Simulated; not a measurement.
# Run report: AgIr, single-point calculation

System: AgIr (8 atoms in the cell).
Method: DFT, PBE, plane waves, PAW, no spin polarisation.

The structure derives from an entry of the Crystallography Open Database. Figures and captions count atoms from 1; the log counts them from 0 in places.

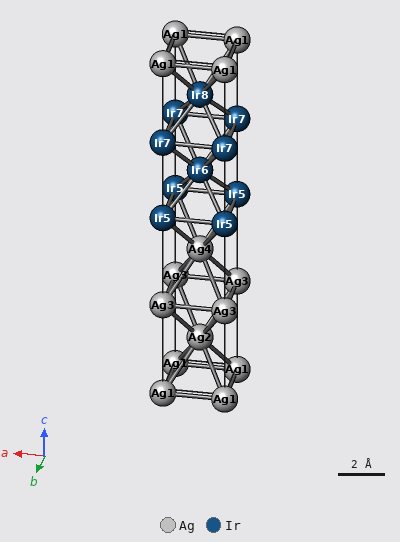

The structure (ball-and-stick view of the cell of the calculation, seen at an oblique angle; atoms are numbered from 1 in the order of the input).

**Input file**
```yaml
crystal:
  lattice:
    - [2.779246741, 0.0, 0.0]
    - [0.0, 2.779246741, 0.0]
    - [0.0, 0.0, 16.5640037701]
  atoms:
    - { symbol: Ag, position: [0.0, 0.0, -0.0135955395] }
    - { symbol: Ag, position: [0.5, 0.5, 0.1204471269] }
    - { symbol: Ag, position: [0.0, 0.0, 0.2545528731] }
    - { symbol: Ag, position: [0.5, 0.5, 0.3885955395] }
    - { symbol: Ir, position: [0.0, 0.0, 0.5181309042] }
    - { symbol: Ir, position: [0.5, 0.5, 0.6278418437] }
    - { symbol: Ir, position: [0.0, 0.0, 0.7471581563] }
    - { symbol: Ir, position: [0.5, 0.5, 0.8568690958] }
basis:
  ecutwfc: 420
kpoints:
  mp_grid: { grid: [12, 12, 4] }
hamiltonian:
  xc: pbe
scf:
  occupations: { method: tetrahedron_uncorrected }
  mixing: { preconditioner: kerker_dos }
output:
  forces: true
  eigenvalues: true
  stress: true
```

Machine: 2 threads of Intel Xeon (Sapphire Rapids), 32 GiB of memory available, shared host.

Run as:
```bash
dft run input.yaml --threads 2 --pin off --max-ram 5120MiB --backend cpu --events-out ev --progress --plain --runs-dir out
```

**The program's output**
```
Engine: dft, x86_64-unknown-linux-gnu
Pseudopotentials: kind: paw
Pseudopotential: Ag, paw, valence charge 19, recommended cutoff 420 eV (normal), Ag.paw
Pseudopotential: Ir, paw, valence charge 17, recommended cutoff 420 eV (normal), Ir.paw
Functional definition: PBE
  parameter kappa = 0.804
  parameter beta = 0.06672455060314922
  exchange = pbe_x(kappa = kappa, mu = beta*pi^2/3)
  correlation = pbe_c(beta = beta)
Crystal: 8 atoms, lattice volume = 127.944 Å³
Basis set: ecut = 420 eV, 2555 PW (Γ), exchange–correlation on 40×40×240 points (8 copies of the dense FFT grid, shifted against one another)
Bands: 87, of which v1, the nominal top of the filled ones, is band 72 counted from 1 (71 counted from 0)
Symmetry: 16 space group operations
Space group: P4/nmm (ITA 129), of the structure as read, at distance tolerance 5.0e-5 Å
k-points: 84 of 576
Non-local potential: Ag, projectors of the file, l = 0: 3, l = 1: 2, l = 2: 2, l = 3: 1
Non-local potential: Ir, projectors of the file, l = 0: 3, l = 1: 2, l = 2: 2, l = 3: 1
PAW form: soft (Blöchl's): semilocal exchange-correlation on the pseudo side does not see the compensation charge
PAW one-centre angular grid: Ag, 590 points (default); XC on 64 Gauss nodes
PAW one-centre angular grid: Ir, 590 points (default); XC on 64 Gauss nodes
Initial density: superposition of atomic densities (neutral atoms: chi_scale 0, normalization atom), corrected by the library's trained network
Initial wavefunctions: pseudopotential atomic-orbital guess
Functional: x = pbe(κ = 0.804, μ = 0.2195149727645171), c = pbe(β = 0.06672455060314922)
SCF iter   1: F=—  HF=-78102.730992 eV  |F-HF|=—  |Δ(HF+E_count)|=         —  Δρ=2.20e-2  dr2=1.51e1  ethr=1.77e-3  ⟨swp⟩=4.9  Hψ=22041  notcnv=0  defer=247
SCF iter   2: F=—  HF=-78102.451207 eV  |F-HF|=—  |Δ(HF+E_count)|=   2.80e-1  Δρ=1.00e-2  dr2=3.59e0  ethr=1.77e-3  ⟨swp⟩=1.8  Hψ=8690  notcnv=0  defer=356
SCF iter   3: F=—  HF=-78102.382149 eV  |F-HF|=—  |Δ(HF+E_count)|=   6.91e-2  Δρ=1.07e-2  dr2=1.78e0  ethr=1.77e-3  ⟨swp⟩=1.7  Hψ=6894  notcnv=0  defer=356
SCF iter   4: F=—  HF=-78102.334541 eV  |F-HF|=—  |Δ(HF+E_count)|=   4.76e-2  Δρ=4.23e-3  dr2=1.53e-1  ethr=1.24e-3  ⟨swp⟩=1.0  Hψ=8489  notcnv=0  defer=511
SCF iter   5: F=—  HF=-78102.320799 eV  |F-HF|=—  |Δ(HF+E_count)|=   1.37e-2  Δρ=1.08e-3  dr2=1.30e-2  ethr=1.06e-4  ⟨swp⟩=2.0  Hψ=9047  notcnv=0  defer=583
SCF iter   6: F=—  HF=-78102.320595 eV  |F-HF|=—  |Δ(HF+E_count)|=   2.04e-4  Δρ=4.47e-4  dr2=7.62e-4  ethr=9.03e-6  ⟨swp⟩=2.0  Hψ=6942  notcnv=0  defer=596
SCF iter   7: F=—  HF=-78102.320620 eV  |F-HF|=—  |Δ(HF+E_count)|=   2.55e-5  Δρ=1.65e-4  dr2=6.23e-4  ethr=5.29e-7  ⟨swp⟩=2.0  Hψ=7252  notcnv=0  defer=596
SCF iter   8: F=—  HF=-78102.320614 eV  |F-HF|=—  |Δ(HF+E_count)|=   6.48e-6  Δρ=6.36e-5  dr2=7.94e-6  ethr=4.33e-7  ⟨swp⟩=1.6  Hψ=6791  notcnv=0  defer=596
SCF iter   9: F=—  HF=-78102.320640 eV  |F-HF|=—  |Δ(HF+E_count)|=   2.57e-5  Δρ=3.86e-5  dr2=1.74e-5  ethr=5.51e-9  ⟨swp⟩=2.0  Hψ=10419  notcnv=0  defer=596
SCF iter  10: F=—  HF=-78102.320639 eV  |F-HF|=—  |Δ(HF+E_count)|=   3.12e-7  Δρ=2.42e-5  dr2=9.99e-6  ethr=5.51e-9  ⟨swp⟩=1.1  Hψ=6720  notcnv=0  defer=596
SCF iter  11: F=—  HF=-78102.320639 eV  |F-HF|=—  |Δ(HF+E_count)|=   2.77e-7  Δρ=6.78e-6  dr2=8.28e-7  ethr=5.51e-9  ⟨swp⟩=1.8  Hψ=6889  notcnv=0  defer=596
SCF iter  12: F=—  HF=-78102.320639 eV  |F-HF|=—  |Δ(HF+E_count)|=   2.85e-8  Δρ=5.00e-6  dr2=1.12e-7  ethr=5.75e-10  ⟨swp⟩=2.0  Hψ=7078  notcnv=0  defer=596
SCF iter  13: F=-78102.320639 eV  HF=-78102.320639 eV  |F-HF|=5.56e-9  |Δ(HF+E_count)|=   6.61e-9  Δρ=1.22e-6  dr2=6.16e-9  ethr=6.94e-11  ⟨swp⟩=6.5  Hψ=23321  notcnv=0
SCF 1 converged in 13 iterations: F = -78102.320639 eV  dr2 = 6.16e-9
  greatest PAW one-centre occupation: 1.000 electrons in one spin orbital (limit 2), on the Ag atom at site 3 (counted from 0), in its partial waves of l = 0
```

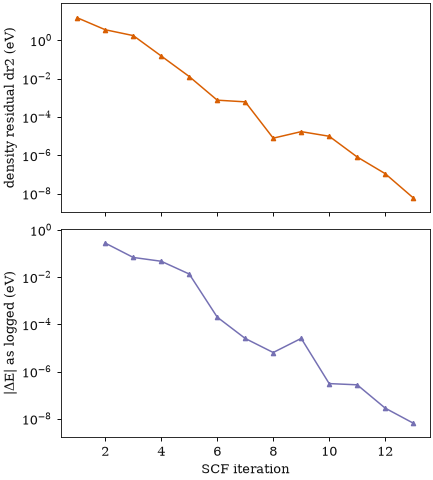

Convergence of the self-consistent field: density residual dr2 and size of the energy change against the SCF iteration. The residual comes down, with one marked jump up, by a factor of about 2, at step 9.

```
SCF converged after 13 iterations
Free energy (F): -78102.320639 eV
Harris-Foulkes:  -78102.320639 eV  (|F-HF|=5.56e-9)
Internal energy: -78102.319426 eV  (E = F + TS)
E sigma→0 (E₀):  -78102.320639 eV
Entropy (-TS):   -0.001213 eV (-0.152 meV/atom)
Fermi energy:    20.389121 eV
--- Per-component energies (eV) ---
  E_band       = -1371.475704
  E_kinetic    = 4596.378976
  E_local      = -13388.123322  (includes V_loc(G=0)·N_el)
  E_nonlocal   = 610.079648
  E_hartree    = 5759.626719
  E_xc         = -1809.836282
  E_vxc        = -2137.997292  (∫ρ·V_xc dr)
  E_paw        = -52500.230972  (= ΣΔE_a)
  E_vpaw       = -2571.069913  (= ΣTr[D̂ρ^β])
  E_aug_tail   = 0.001496  (compensation charges beyond the density's cutoff)
  E_ewald      = -21370.215688
  E_smearing   = -0.001213  (= −TS)
  E_closure    = -0.000000  (closes the sum)
  Σ components = -78102.320639   (vs F -78102.320639, Δ=0.00e0)
--- Forces (eV/Å), atoms counted from 1 ---
  atom   1  Ag     0.00000000     0.00000000    -0.00225261
  atom   2  Ag     0.00000000     0.00000000    -0.00087886
  atom   3  Ag     0.00000000     0.00000000     0.00087886
  atom   4  Ag     0.00000000     0.00000000     0.00225261
  atom   5  Ir     0.00000000     0.00000000     0.00519629
  atom   6  Ir     0.00000000     0.00000000    -0.03357594
  atom   7  Ir     0.00000000     0.00000000     0.03357594
  atom   8  Ir     0.00000000     0.00000000    -0.00519629
  max |Σ_I F_I| component: 7.81e-18 eV/Å
--- Stress (GPa, compression-positive) ---
        0.320880       0.000000       0.000000
        0.000000       0.320880       0.000000
        0.000000       0.000000       0.008983
  P = ⅓ Tr σ = 0.2169 GPa (2.169 kbar)
--- Band table (eV; the first three rows and the last of 84) ---
  k-point 0: bands = ["-72.3914", "-72.3615", "-71.8325", "-71.8324", "-71.5648", "-71.5571", "-71.4423", "-71.4422", "-35.0658", "-35.0056", "-34.9886", "-34.9886", "-34.9694", "-34.9694", "-34.9130", "-34.9077", "-34.8476", "-34.8476", "-34.8475", "-34.8475", "-29.4219", "-29.1708", "-29.1559", "-29.1559", "-29.0494", "-29.0494", "-28.6351", "-28.6037", "-28.5526", "-28.5526", "-28.5491", "-28.5491", "10.2958", "11.7080", "12.8258", "13.2222", "13.5611", "13.7197", "14.0184", "14.0881", "14.1867", "14.2165", "14.2812", "14.6800", "14.7716", "15.0753", "16.0579", "16.0579", "16.1014", "16.1786", "16.1932", "16.4102", "16.4102", "16.7745", "16.7745", "16.7883", "16.8626", "17.0862", "17.2003", "17.2003", "17.2449", "17.3367", "17.3367", "17.4060", "17.4664", "18.2229", "18.2229", "18.3423", "18.7708", "19.2164", "19.4694", "19.5652", "19.7700", "20.0590", "20.0590", "20.8649", "21.1999", "21.3419", "21.3419", "21.8917", "26.6986", "30.4068", "32.0204", "32.0204", "32.2661", "33.4768", "33.4768"]
  k-point 1: bands = ["-72.3914", "-72.3615", "-71.8325", "-71.8324", "-71.5648", "-71.5571", "-71.4423", "-71.4422", "-35.0658", "-35.0056", "-34.9886", "-34.9886", "-34.9694", "-34.9694", "-34.9130", "-34.9077", "-34.8476", "-34.8476", "-34.8475", "-34.8475", "-29.4219", "-29.1708", "-29.1559", "-29.1559", "-29.0494", "-29.0494", "-28.6351", "-28.6037", "-28.5526", "-28.5526", "-28.5491", "-28.5491", "10.2964", "11.6964", "12.9091", "13.2135", "13.4457", "13.7204", "14.0212", "14.0966", "14.1577", "14.2475", "14.3413", "14.5826", "14.8620", "15.0498", "16.0595", "16.0595", "16.0966", "16.1794", "16.2065", "16.3994", "16.3994", "16.8134", "16.8134", "16.8624", "16.9010", "17.0862", "17.1160", "17.1160", "17.2449", "17.3969", "17.3969", "17.4060", "17.4663", "18.0350", "18.2167", "18.2167", "18.8697", "19.2164", "19.2333", "19.7700", "20.0602", "20.0602", "20.0641", "20.8649", "21.1999", "21.3415", "21.3415", "21.6721", "26.8877", "29.9320", "32.0718", "32.0718", "32.9302", "33.0711", "33.0711"]
  k-point 2: bands = ["-72.3914", "-72.3615", "-71.8325", "-71.8324", "-71.5648", "-71.5571", "-71.4423", "-71.4422", "-35.0658", "-35.0056", "-34.9886", "-34.9886", "-34.9694", "-34.9694", "-34.9130", "-34.9077", "-34.8476", "-34.8476", "-34.8475", "-34.8475", "-29.4219", "-29.1708", "-29.1559", "-29.1559", "-29.0493", "-29.0493", "-28.6351", "-28.6036", "-28.5526", "-28.5526", "-28.5491", "-28.5491", "10.2971", "11.6854", "13.0692", "13.1448", "13.3222", "13.7211", "14.0141", "14.1130", "14.1396", "14.2715", "14.4367", "14.4717", "14.9469", "14.9974", "16.0610", "16.0610", "16.0954", "16.1801", "16.2146", "16.3894", "16.3894", "16.8623", "16.8679", "16.8679", "17.0370", "17.0370", "17.0739", "17.0862", "17.2449", "17.4061", "17.4355", "17.4355", "17.4663", "17.7323", "18.2103", "18.2103", "18.9278", "19.1545", "19.2164", "19.7701", "20.0614", "20.0614", "20.4790", "20.8649", "21.1999", "21.3410", "21.3410", "21.3599", "27.1033", "29.5348", "32.1386", "32.1386", "32.8535", "32.8535", "33.9067"]
  k-point 83: bands = ["-72.3437", "-72.3437", "-71.8020", "-71.8020", "-71.5407", "-71.5407", "-71.4224", "-71.4224", "-35.1159", "-35.1159", "-35.0865", "-35.0865", "-35.0017", "-35.0017", "-34.9678", "-34.9678", "-34.9674", "-34.9674", "-34.8956", "-34.8956", "-29.4927", "-29.4927", "-29.3352", "-29.3352", "-29.1684", "-29.1684", "-28.8284", "-28.8284", "-28.8173", "-28.8173", "-28.6227", "-28.6227", "13.3480", "13.3480", "13.8850", "13.8850", "14.0385", "14.0385", "14.3035", "14.3035", "14.4458", "14.4458", "14.5434", "14.5434", "14.9579", "14.9579", "14.9856", "14.9856", "16.1847", "16.1847", "16.5659", "16.5659", "16.9423", "16.9423", "17.2743", "17.2743", "17.9707", "17.9707", "18.0957", "18.0957", "18.1199", "18.1199", "19.6673", "19.6673", "20.2277", "20.2277", "20.8047", "20.8047", "21.5453", "21.5453", "22.0367", "22.0367", "22.8209", "22.8209", "23.6192", "23.6192", "26.1635", "26.1635", "26.2434", "26.2434", "28.0651", "28.0651", "28.1630", "28.1630", "28.5049", "28.5049", "28.9995"]
```

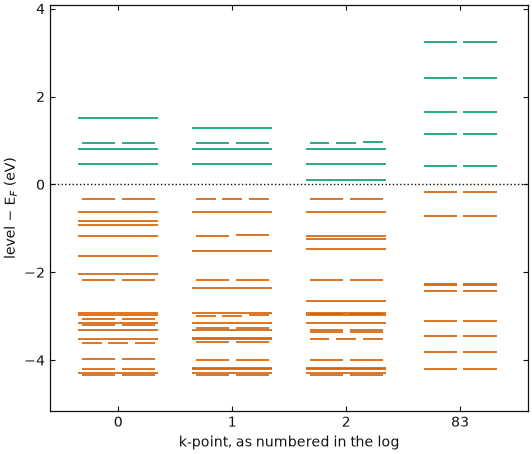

Kohn–Sham levels near the Fermi level (dotted) at the few k-points that the log prints; levels within 0.02 eV of each other stand side by side. The system is metallic on the full mesh.

**Key numbers**

| quantity | value |
| --- | --- |
| outcome | converged |
| space group (tolerance 0.01 Å) | P4/nmm (129) |
| electrons treated | 144 |
| free energy | −78102.3206 eV |
| Fermi energy | 20.389 eV |
| gap on the k-point mesh | none (metallic) |
| pressure | 0.22 GPa |
| largest force (length of the vector) | 0.034 eV/Å |
| wall time | 19 s (CPU time 38 s) |
| peak memory | 0.89 GiB |

**Notes**

Settings chosen away from the usual ones: scf.occupations.width removed; scf.occupations.method set to tetrahedron_uncorrected (from gaussian); scf.mixing.preconditioner set to kerker_dos. Spin–orbit coupling is left out, which matters for Ir.
